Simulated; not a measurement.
# ZnS: does the functional matter for S of electrons?

ZnS, cubic, space group F4̄3m (No. 216), with a = 5.404 Å. The same cell, computed in Quantum ESPRESSO with LDA and PBE; rigid bands, constant relaxation time.

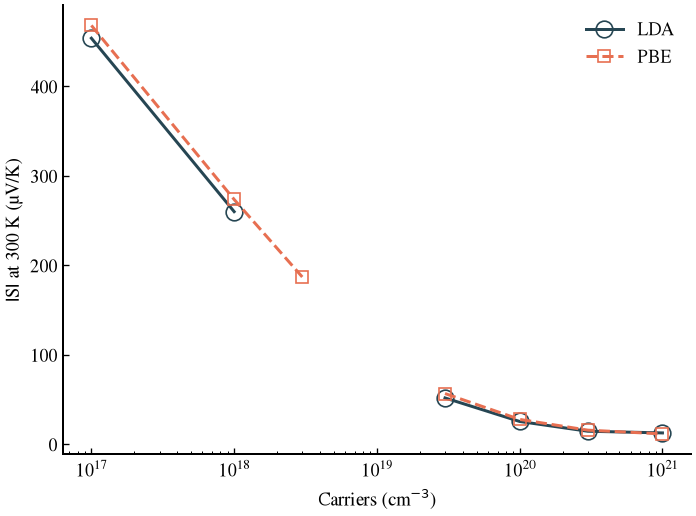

| functional | gap (eV) | |S| at 10²⁰ cm⁻³ (µV/K) |
| --- | --- | --- |
| LDA | 1.86 | 26 |
| PBE | 2.11 | 28 |

At 10²⁰ cm⁻³ |S| of electrons runs from 26 µV/K with LDA to 28 µV/K with PBE, so the shape of the band edge depends on the functional. Points that the mesh of k-points doesn't resolve are missing.

Wall times in the study that this comes from, which may hold more runs than are used here (Quantum ESPRESSO's pw.x, ZnS, 2 atoms, cutoff 84 Ry), all on 8 MPI ranks of Arm Neoverse V2, shared host:

| run | level | k-mesh | dense mesh | wall time |
| --- | --- | --- | --- | --- |
| SCF | LDA | 10×10×10 | – | 6.1 s |
| states at fixed density | LDA | 18×18×18 | 18×18×18 | 16 s |
| bands at fixed density | LDA | – | – | 9.1 s |
| SCF | PBE | 10×10×10 | – | 6.4 s |
| states at fixed density | PBE | 18×18×18 | 18×18×18 | 17 s |
| bands at fixed density | PBE | – | – | 9.2 s |

Each time is that of one step. Some steps read the files of earlier runs, which need not all be listed here.

[This study's Quantum ESPRESSO runs used version 7.5.]
